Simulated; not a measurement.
# B_N (0) in a 126-atom cell of Si3N4 (P6_3/m), part 2 of 2

How does the lattice of Si3N4 (P6_3/m) respond to B_N at charge 0, and which states lie at the filling edge? The model is a cell of 126 host atoms with 1 N taken out and 1 B put in.

Plane-wave PAW DFT, PBEsol; relaxation and single points of a defect supercell.

So far: Starting point; Geometry, PBEsol.

## (2) Geometry, PBEsol (continued)

Level of this step: plane-wave PAW DFT, PBEsol; relaxation of all atoms of a defect supercell; PAW set soft_1.

Step by step:

```csv
step,energy less that of the first step (eV),largest force component (eV/Å)
1,0.0000,5.8297
2,-3.9796,2.8109
3,-6.0274,0.3708
4,-6.0504,0.1986
5,-6.0644,0.0709
6,-6.0653,0.0159
7,-6.0653,0.0159
```

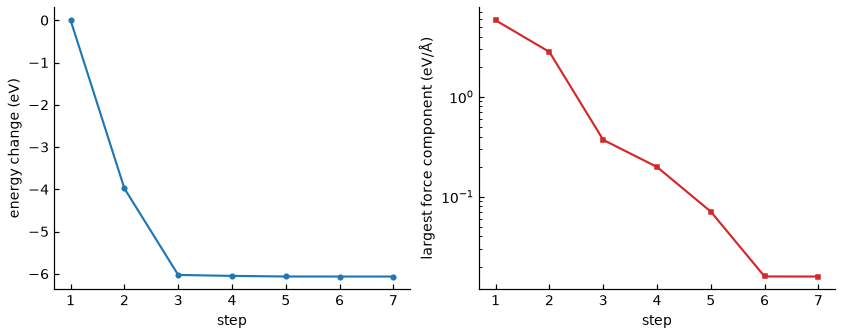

Energy and largest force along the relaxation.

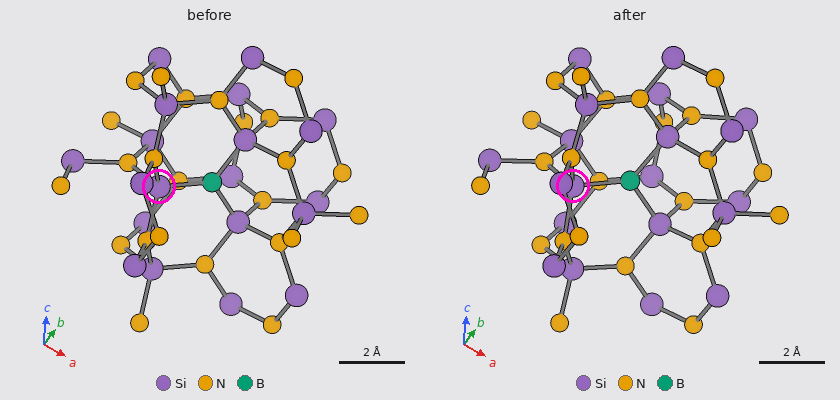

Before and after: the atoms that start within 5 Å of the centre. Si56, which moves most, is ringed if it is among them.

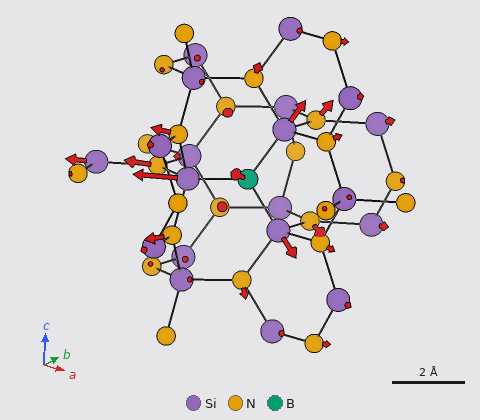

Displacements in the relaxation from the typed sites near the centre, exaggerated, the mean shift taken out; the longest in the cell stands for 0.20 Å.

The atoms that moved most (Å, from the sites as typed, ahead of the random displacement, the mean shift of all atoms taken out):

```csv
atom,dx,dy,dz,length
Si56,-0.045,-0.192,0.000,0.197
N62,-0.065,-0.110,0.000,0.127
Si101,-0.019,0.066,0.094,0.116
Si59,-0.019,0.066,-0.094,0.116
B83,-0.095,-0.045,0.000,0.105
Si52,-0.028,-0.092,0.000,0.096
N116,0.000,-0.089,0.019,0.091
N74,0.001,-0.088,-0.019,0.090
```

The largest force component ends at 0.0159 eV/Å, within the tolerance of 0.02 eV/Å. The energy fell by 6.07 eV, counted from the randomly displaced start.

Neighbours of B83 at the end:

```csv
atom,distance (Å)
Si101,1.879
Si59,1.880
Si56,1.892
N62,2.821
N74,2.895
N116,2.896
N108,2.922
N66,2.923
N123,2.934
N81,2.934
N125,2.962
N41,2.962
```

## (3) Levels and charges at this geometry

The relaxed structure is kept and the sampling changed to a 2×2×2 shifted mesh. This run also reports how far each state near the gap is spread.

The sampling is now a 2×2×2 shifted mesh.

Contents of q0.point/input.yaml:

```yaml
crystal:
  checkpoint: "../q0.relax.run"
  host: checkpoint
basis:
  ecutwfc: 420
  xc_grid: 2
hamiltonian:
  xc: pbesol
  pseudopotentials: { kind: paw, paw: { folder: soft_1 }, xc_functional: pbe }
kpoints:
  mp_grid: { grid: [2, 2, 2], shift: [0.5, 0.5, 0.5] }
scf:
  occupations: { method: fermi_dirac, width: 0.01 }
  max_iter: 80
output:
  forces: true
  eigenvalues: true
  charged_corrections:
    epsilon: [4.29, 4.29, 4.37]
    static_epsilon: [8.29, 8.29, 8.25]
    defect_position: [0.576408, 0.453208, 0.583333]
  eigenstates: { localisation: true }
  populations: true
  band_densities: [{ bands: [v1, v1] }, { bands: [c1, c1] }]
  write_density: true
  write_potential: true
  volumetric_format: npy
  elf: true
checkpoint:
  read: "../q0.relax.run"
  write: "../q0.point.run"
  compress: false
  write_wavefunctions: false
  write_every: 100000
```

Run with:

```bash
$ dft run input.yaml --threads 4 --pin off --max-ram 15073MiB --backend cpu --events-out ev --progress --plain --runs-dir out
```

Numbers of over 12 decimals in the logs are rounded to 6 here.

Log:

```text
[...]
crystal.checkpoint: the structure is that of <dir>, a `relax` run, at its step 7: its result, under pbesol at a charge of 0 e; 126 atoms read, 0 with a starting moment; crystal.structure_sha256 for this input is
[...]
Crystal: 126 atoms, lattice volume = 1318.628 Å³
Basis set: ecut = 420 eV, 25805 PW (Γ), exchange–correlation on 180×180×120 points (8 copies of the dense FFT grid, shifted against one another)
Bands: 413, of which v1, the nominal top of the filled ones, is band 287 counted from 1 (286 counted from 0)
Symmetry: 1 space group operations
[...]
k-points: 4 of 8 (time reversal used)
[...]
SCF iter   4: F=-60733.297324 eV  HF=-60733.297324 eV  |F-HF|=2.38e-8  |Δ(HF+E_count)|=   3.19e-8  Δρ=1.97e-6  dr2=6.54e-8  ethr=1.74e-11  ⟨swp⟩=11.5  Hψ=12003  notcnv=0
SCF 1 converged in 4 iterations: F = -60733.297324 eV  dr2 = 6.54e-8
[...]
SCF converged after 4 iterations
Free energy (F): -60733.297324 eV
[...]
Internal energy: -60733.297324 eV  (E = F + TS)
E sigma→0 (E₀):  -60733.297324 eV
Fermi energy:    8.876769 eV
[...]
--- Forces (eV/Å), atoms counted from 1 ---
  atom   1  Si    -0.00557441     0.00600095    -0.00205705
  atom   2  Si     0.00632597    -0.00432872    -0.00458551
  [... 53 atoms left out ...]
  atom  56  Si    -0.00447995     0.00705703     0.00014649
  [... 2 atoms left out ...]
  atom  59  Si     0.00646839     0.00274141     0.00495640
  [... 2 atoms left out ...]
  atom  62  N     -0.01573122    -0.02047395    -0.00119607
  [... 11 atoms left out ...]
  atom  74  N      0.00653544    -0.00134104     0.00448064
  [... 6 atoms left out ...]
  atom  81  N     -0.00412221    -0.00183778     0.00068448
  [... 1 atom left out ...]
  atom  83  B      0.00605835    -0.01049380    -0.00123069
  [... 17 atoms left out ...]
  atom 101  Si     0.00614713     0.00050161    -0.00463862
  [... 6 atoms left out ...]
  atom 108  N     -0.00808318     0.00381861     0.00862652
  [... 7 atoms left out ...]
  atom 116  N      0.00503746     0.00425775    -0.00518239
  [... 6 atoms left out ...]
  atom 123  N      0.00093287    -0.00200771    -0.00161025
  [... 3 atoms left out ...]
  max |Σ_I F_I| component: 4.79e-5 eV/Å
--- Band table (eV) ---
[...]
[... further k-points left out ...]
--- Löwdin populations: 126 sites ---
  site symbol       q [e]
     0     Si      2.6419
     1     Si      2.6467
  [... 53 atoms left out ...]
    55     Si      2.8010
  [... 2 atoms left out ...]
    58     Si      2.8027
  [... 2 atoms left out ...]
    61      N      5.9059
  [... 11 atoms left out ...]
    73      N      5.8860
  [... 6 atoms left out ...]
    80      N      5.8862
  [... 1 atom left out ...]
    82      B      3.6373
  [... 17 atoms left out ...]
   100     Si      2.8027
  [... 6 atoms left out ...]
   107      N      5.9049
  [... 7 atoms left out ...]
   115      N      5.8860
  [... 6 atoms left out ...]
   122      N      5.8862
  [... 3 atoms left out ...]
  spilling = 0.014053 (of n_electrons = 574.000000)
--- Band densities, each state counted as filled ---
  window                                       electrons  max residual (eV)  cut levels
  bands: [v1, v1]                               2.000000             1.4e-9           0
  bands: [c1, c1]                               2.000000             7.5e-5           0
```

Elapsed: 3.9 min, on 4 threads of Arm Neoverse V1, shared host; peak memory 8.8 GiB; 15 min of CPU time.

Reading the cycles: dr2 is the Hartree energy of the density residual (eV), the measure of convergence; HF is the Harris–Foulkes estimate of the energy, which meets the free energy F at convergence.

Under PBEsol at a 2×2×2 shifted mesh the largest force component on this structure is 0.02 eV/Å.

States next to the filling edge at the first k-point, on the run's own zero (eigenstates.tsv). The participation number counts the atoms that a state is spread over, of 126; bands count from 0.

```csv
spin,band,energy (eV),occupation,participation,largest share on,share
both,281,7.643,2.00,24.0,N20,0.11
both,282,7.713,2.00,38.2,N64,0.06
both,283,7.779,2.00,62.0,N22,0.03
both,284,7.833,2.00,50.8,N65,0.05
both,285,7.924,2.00,25.1,B83,0.14
both,286,8.036,2.00,13.5,B83,0.15
both,287,9.689,0.00,3.3,B83,0.54
both,288,12.651,0.00,108.1,Si5,0.02
both,289,12.691,0.00,106.6,Si11,0.02
both,290,12.721,0.00,106.8,Si48,0.02
both,291,12.948,0.00,94.7,Si15,0.02
```

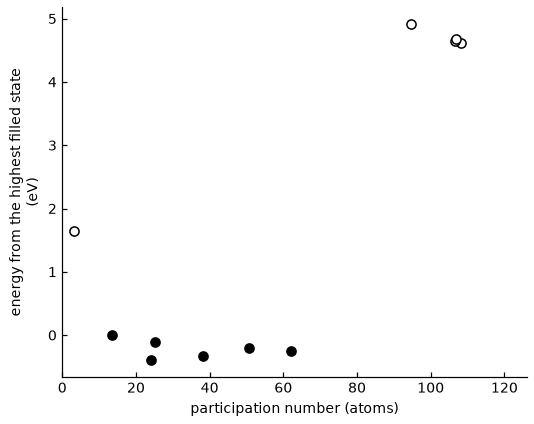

States next to the filling edge at the first k-point: energy against spread. Filled marks are occupied, open marks empty.

Under PBEsol at the first k-point of a 2×2×2 shifted mesh, the highest filled state is spread over 14 of 126 atoms, and the lowest empty one, 1.65 eV above it, is spread over 3 of 126 atoms.

Löwdin populations of the atoms near the centre, and their excess over far atoms of the same element, which can also hold differences between inequivalent host sites (the log counts sites from 0):

```csv
atom,distance from the centre (Å),electrons,excess
B83,0.10,3.637,-
Si101,1.85,2.803,0.159
Si59,1.86,2.803,0.159
Si56,1.93,2.801,0.158
N123,2.85,5.886,-0.019
N81,2.86,5.886,-0.019
N116,2.89,5.886,-0.019
N74,2.90,5.886,-0.019
```

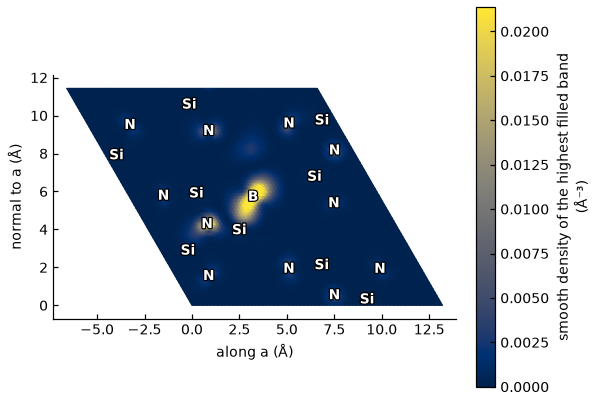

Smooth density of the highest filled band in the ab plane at fractional z = 0.583, through the centre, with atoms of Si and N and B within 0.45 Å of it.

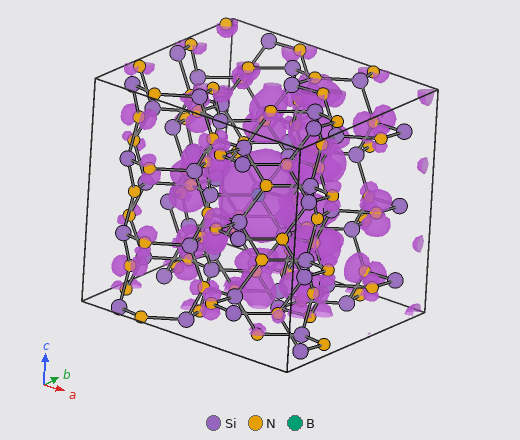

Surface of smooth density of the highest filled band = 0.0054 Å⁻³, which holds about 70 % of the integral of its size. Bonds to atoms that aren't drawn are left out.

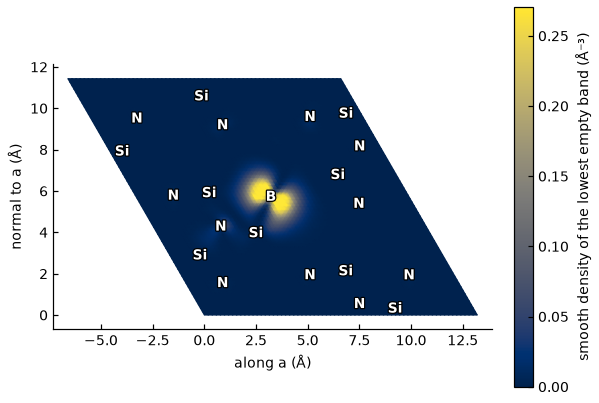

Smooth density of the lowest empty band in the ab plane at fractional z = 0.583, through the centre, with atoms of Si and N and B within 0.45 Å of it.

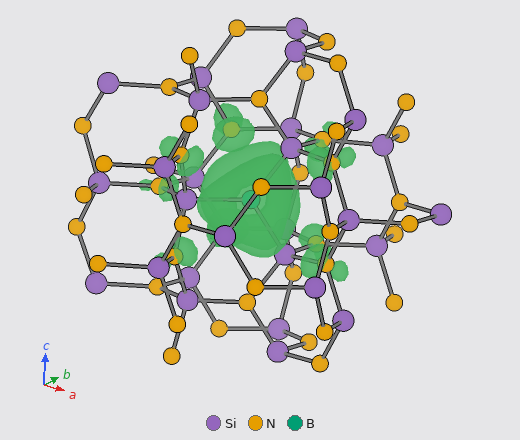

Surface of smooth density of the lowest empty band = 0.02 Å⁻³, which holds about 70 % of the integral of its size. Atoms within 5.5 Å of the centre are drawn.

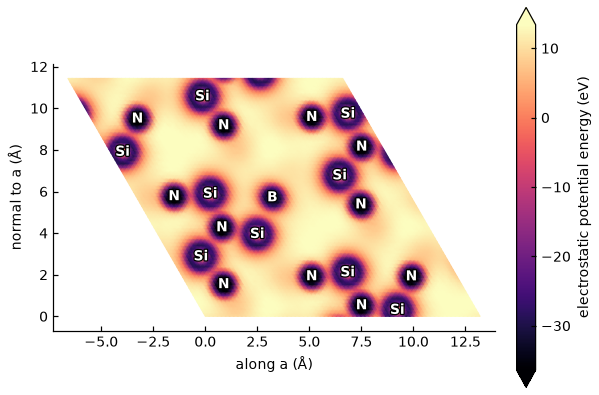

Electrostatic potential energy in the ab plane at fractional z = 0.583, through the centre, with atoms of Si and N and B within 0.45 Å of it. With pseudopotentials it is smooth inside the atoms' cores, unlike the true potential.

From the caveats of place-levels on the PBEsol run of this state at a 2×2×2 shifted mesh, each cut to its opening words:

- charge 0: its displacements don't fall off away from the defect: farther atoms stand 0.013 Å off the host's places

## (4) Summary of results

| Quantity | Value |
| --- | --- |
| charge | 0 |
| total moment | none, the run has no spin polarisation |
| energy gained in the first finished relaxation of this state as set up | 6.07 eV, from the randomly displaced start |
| largest displacement from the ideal sites | 0.20 Å |
| neighbours of B83 | Si 1.88, Si 1.88, Si 1.89, N 2.82, N 2.90, N 2.90, N 2.92, N 2.92, N 2.93, N 2.93 Å |
| move of B83 off its site | 0.11 Å |
| highest filled state at the first k-point | spread over 14 of 126 atoms |
| lowest empty state at the first k-point | 1.65 eV above it, spread over 3 of 126 atoms |

At charge 0 the cell relaxes by 6.07 eV from its start (a figure that depends in part on that start) in its first finished relaxation; after the last one (PBEsol) atoms stand up to 0.20 Å from the ideal sites; at the first k-point the highest filled state is spread over 14 of 126 atoms and the lowest empty one lies 1.65 eV above it. place-levels (PBEsol) holds charge 0 at 0 μB (lowest) and 2 μB (1.37 eV over the lowest), and puts (+1/0) at 0.00 eV (with band filling) and (0/−1) at 1.75 eV above the valence top, with a gap of 4.19 eV. The energy fell by 6.065 eV from the randomly displaced start; against the sites as typed, Si56 ends farthest off, by 0.20 Å, once the mean shift is taken out. What this leaves open: the images are only 8.7 Å apart; PBEsol makes the gap too small and tends to spread out bound carriers.

[Logs are printed without paths, hosts, clocks, repeated set-up lines and the standing remarks that a program may print on its own settings, such as how far it seeks lower states.]

[Hosts, paths, dates, database ids (printed as entryN), source tags and the programs' standing remarks are cut or masked in the printed files.]

[A defect's name tells the site on which it was built; relaxed atoms can leave that site.]

[For some hosts the program warned that the k-mesh of the response run may be too coarse for force constants and the static dielectric constant; such warnings are not shown here.]
